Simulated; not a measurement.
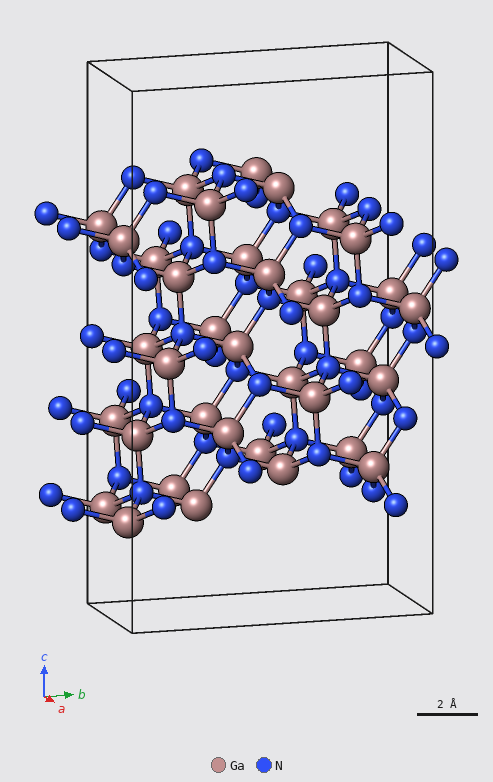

*The structure (ball-and-stick view of the 2 × 1 repeat of the cell, with the vacuum cut short, seen slightly off an axis; bonded neighbours outside the cell are drawn too). An atom can appear more than once, as a periodic image.*

Single-point calculation, with input and output: GaN (part 1 of 4)

- system: GaN (slab, 36 atoms in the cell)
- method: DFT, PBEsol, plane waves, PAW, spin-polarised

The structure derives from an entry of the Crystallography Open Database. Figures and captions count atoms from 1; the log counts them from 0 in places.

### The input
```yaml
crystal:
  lattice:
    - [3.1825784893, 0.0, 0.0]
    - [-1.5912892447, 10.7308517271, 0.0]
    - [0.0, 0.0, 26.3784883647]
  atoms:
    - { symbol: Ga, position: [0.5111832993, 0.0223665986, 0.284322585], spin: 1.0 }
    - { symbol: Ga, position: [0.1389320787, 0.2778641573, 0.2927376767], spin: 1.0 }
    - { symbol: "N", position: [0.423241689, 0.8464833781, 0.3033379213], spin: 3.0 }
    - { symbol: "N", position: [0.0509904684, 0.1019809368, 0.311753013], spin: 3.0 }
    - { symbol: Ga, position: [0.2776759754, 0.5553519508, 0.3348131352], spin: 1.0 }
    - { symbol: Ga, position: [0.9054247548, 0.8108495095, 0.343228227], spin: 3.0 }
    - { symbol: "N", position: [0.1897343652, 0.3794687303, 0.3538284715], spin: 3.0 }
    - { symbol: "N", position: [0.8174831445, 0.634966289, 0.3622435632], spin: 2.0 }
    - { symbol: Ga, position: [0.0441686515, 0.088337303, 0.3853036855], spin: 1.0 }
    - { symbol: Ga, position: [0.6719174309, 0.3438348617, 0.3937187772], spin: 2.0 }
    - { symbol: "N", position: [0.9562270413, 0.9124540825, 0.4043190218], spin: 1.0 }
    - { symbol: "N", position: [0.5839758206, 0.1679516412, 0.4127341135], spin: 3.0 }
    - { symbol: Ga, position: [0.8106613276, 0.6213226553, 0.4357942357], spin: 3.0 }
    - { symbol: Ga, position: [0.438410107, 0.876820214, 0.4442093275], spin: 2.0 }
    - { symbol: "N", position: [0.7227197174, 0.4454394347, 0.454809572], spin: 1.0 }
    - { symbol: "N", position: [0.3504684967, 0.7009369934, 0.4632246638], spin: 2.0 }
    - { symbol: Ga, position: [0.5771540037, 0.1543080075, 0.486284786], spin: 1.0 }
    - { symbol: Ga, position: [0.2049027831, 0.4098055662, 0.4946998777], spin: 1.0 }
    - { symbol: "N", position: [0.4892123935, 0.9784247869, 0.5053001223], spin: 3.0 }
    - { symbol: "N", position: [0.1169611728, 0.2339223457, 0.513715214], spin: 2.0 }
    - { symbol: Ga, position: [0.3436466798, 0.6872933597, 0.5367753362], spin: 2.0 }
    - { symbol: Ga, position: [0.9713954592, 0.9427909184, 0.545190428], spin: 3.0 }
    - { symbol: "N", position: [0.2557050696, 0.5114101392, 0.5557906725], spin: 3.0 }
    - { symbol: "N", position: [0.8834538489, 0.7669076979, 0.5642057643], spin: 2.0 }
    - { symbol: Ga, position: [0.1101393559, 0.2202787119, 0.5872658865], spin: 2.0 }
    - { symbol: Ga, position: [0.7378881353, 0.4757762706, 0.5956809782], spin: 1.0 }
    - { symbol: "N", position: [0.0221977457, 0.0443954914, 0.6062812228], spin: 1.0 }
    - { symbol: "N", position: [0.649946525, 0.2998930501, 0.6146963145], spin: 3.0 }
    - { symbol: Ga, position: [0.8766320321, 0.7532640641, 0.6377564368], spin: 2.0 }
    - { symbol: Ga, position: [0.5043808114, 0.0087616228, 0.6461715285], spin: 1.0 }
    - { symbol: "N", position: [0.7886904218, 0.5773808436, 0.656771773], spin: 1.0 }
    - { symbol: "N", position: [0.4164392011, 0.8328784023, 0.6651868648], spin: 1.0 }
    - { symbol: Ga, position: [0.6431247082, 0.2862494163, 0.688246987], spin: 3.0 }
    - { symbol: Ga, position: [0.2708734875, 0.541746975, 0.6966620787], spin: 2.0 }
    - { symbol: "N", position: [0.5551830979, 0.1103661958, 0.7072623233], spin: 2.0 }
    - { symbol: "N", position: [0.1829318773, 0.3658637545, 0.715677415], spin: 2.0 }
basis:
  ecutwfc: 420
kpoints:
  mp_grid: { grid: [8, 3, 1] }
hamiltonian:
  xc: pbesol
scf:
  occupations: { method: gaussian, width: 0.05 }
output:
  forces: true
  eigenvalues: true
  stress: true
efield:
  axis: 3
  dipole_correction: true
  ramp_width: 0.04
magnetization:
  spin_polarized: true
```

Run as:
```bash
dft run input.yaml --threads 4 --pin off --max-ram 10240MiB --backend cpu --events-out ev --progress --plain --runs-dir out
```

### Output
```
Warning: crystal.symmetry: narrowed to the stabiliser of the k-point mesh — unitary ops 2 → 1; excluded 1 operation that carries a point of the 8×3×1 mesh (shift [0, 0, 0]) off the mesh (the run samples exactly the mesh kpoints.mp_grid names, as under crystal.symmetry.detect: false, and its converged state has the mesh's symmetry, not the crystal's; ε∞, the Born charges and the force constants of a linear response (`dielectric:` by the response, `phonons.method: dfpt`) are averaged over those of the crystal's operations that the state keeps within a tolerance, where `mesh_tensors`, `unaveraged_element` or `gamma_mean_max_change_ev_ang2` stands beside them; a row that `dielectric.field_direction` solves alone is averaged likewise, with nothing beside; a Γ-centred mesh of equal divisions is mapped onto itself by every operation and keeps the whole group, as does a half-shifted one under kpoints.further_shifts: images)
Engine: dft, x86_64-unknown-linux-gnu
Pseudopotentials: kind: paw
Pseudopotential: Ga, paw, valence charge 13, recommended cutoff 420 eV (normal), Ga.paw
Pseudopotential: N, paw, valence charge 5, recommended cutoff 420 eV (normal), N.paw
Functional definition: PBEsol
  exchange = pbesol_x
  correlation = pbesol_c
Crystal: 36 atoms, lattice volume = 900.872 Å³
Basis set: ecut = 420 eV, 17643 PW (Γ), exchange–correlation on 48×150×360 points (8 copies of the dense FFT grid, shifted against one another)
Bands: 237, of which v1, the nominal top of the filled ones, is band 162 counted from 1 (161 counted from 0)
Symmetry: 1 space group operations
k-points: 13 of 24 (time reversal used)
Non-local potential: Ga, projectors of the file, l = 0: 2, l = 1: 2, l = 2: 3, l = 3: 1
Non-local potential: N, projectors of the file, l = 0: 2, l = 1: 2, l = 2: 1
PAW form: soft (Blöchl's): semilocal exchange-correlation on the pseudo side does not see the compensation charge
PAW frozen core: Ga, regenerated for the run's functional, and the local potential with it (the file was generated under x = pbe(κ = 0.804, μ = 0.2195149727645171), c = pbe(β = 0.06672455060314922))
PAW frozen core: N, regenerated for the run's functional, and the local potential with it (the file was generated under x = pbe(κ = 0.804, μ = 0.2195149727645171), c = pbe(β = 0.06672455060314922))
PAW one-centre angular grid: Ga, 590 points (default); XC on 64 Gauss nodes
PAW one-centre angular grid: N, 110 points (default); XC on 64 Gauss nodes
Initial density: superposition of atomic densities (neutral atoms: chi_scale 0, normalization atom)
Starting moments: Σ|m| = 70 μB on 36 of 36 sites
Initial wavefunctions: pseudopotential atomic-orbital guess
Functional: x = pbesol(κ = 0.804, μ = 0.12345679012345678), c = pbesol(β = 0.046)
```

Cost: the run behind this (36 atoms in its input) took 6.2 min of wall time on 4 threads of Intel Xeon 6975P-C (Granite Rapids), with a peak memory of 6 GiB. The host was shared, and the program was a development build.
